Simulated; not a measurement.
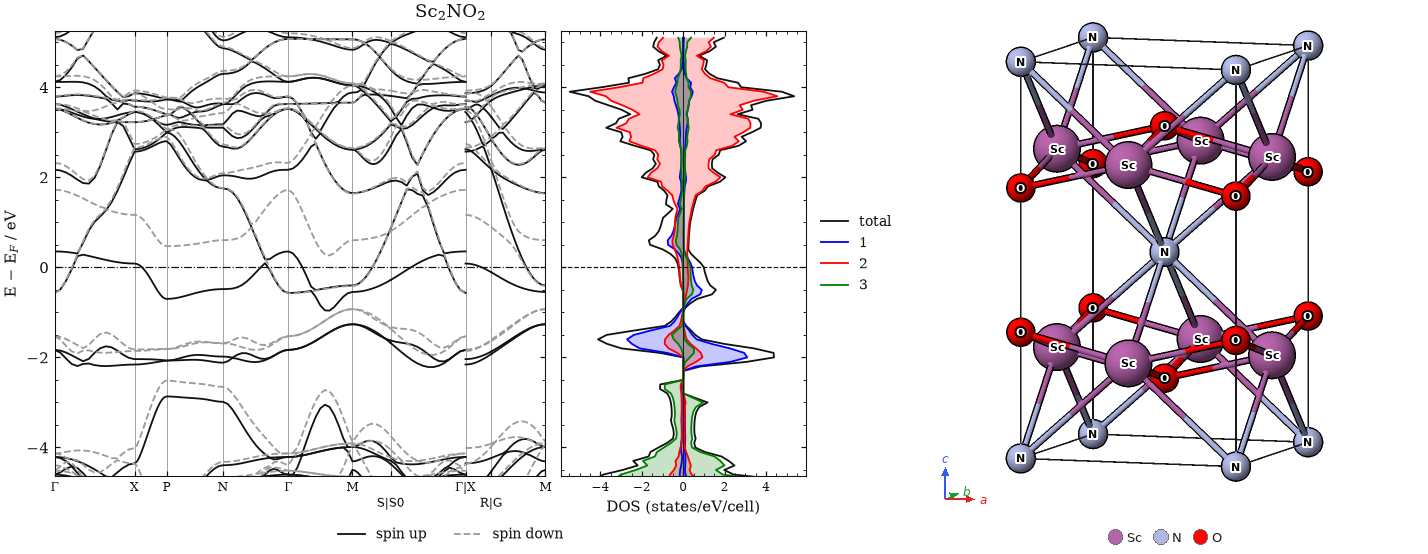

Band structure and density of states, beside the structure. Energies are counted from the Fermi level. The partial curves are projected on Löwdin-orthogonalised atomic shells. Spin-down states are drawn negative.

System: Sc₂NO₂, space group I4/mmm (No. 139), 5 atoms in the cell; a = 4.60 Å, b = 4.60 Å, c = 4.60 Å, α = 127.41°, β = 127.41°, γ = 77.58°.

Level of theory: DFT PBE, scalar-relativistic, plane waves, PAW, spin-polarised, 14×14×14 k mesh, 420 eV cutoff, Gaussian smearing of 0.1 eV.

> The numbered curves are projections. Which is which? The candidates: N, O, Sc.

1 is N; 2 is Sc; 3 is O.

> Does this material conduct, going by its bands?

A metal: 2 spin-up and 1 spin-down bands cross the Fermi level along this path.

The structure is an invented one, so it need not be a known or stable phase.

Timing: the run behind this (5 atoms in its input, 2 SCF iterations) took 48 s (wall time) on one thread of AMD EPYC 9R45 (Zen 5), with a peak memory of 0.93 GiB. The host was shared with other jobs. The program was a development build.
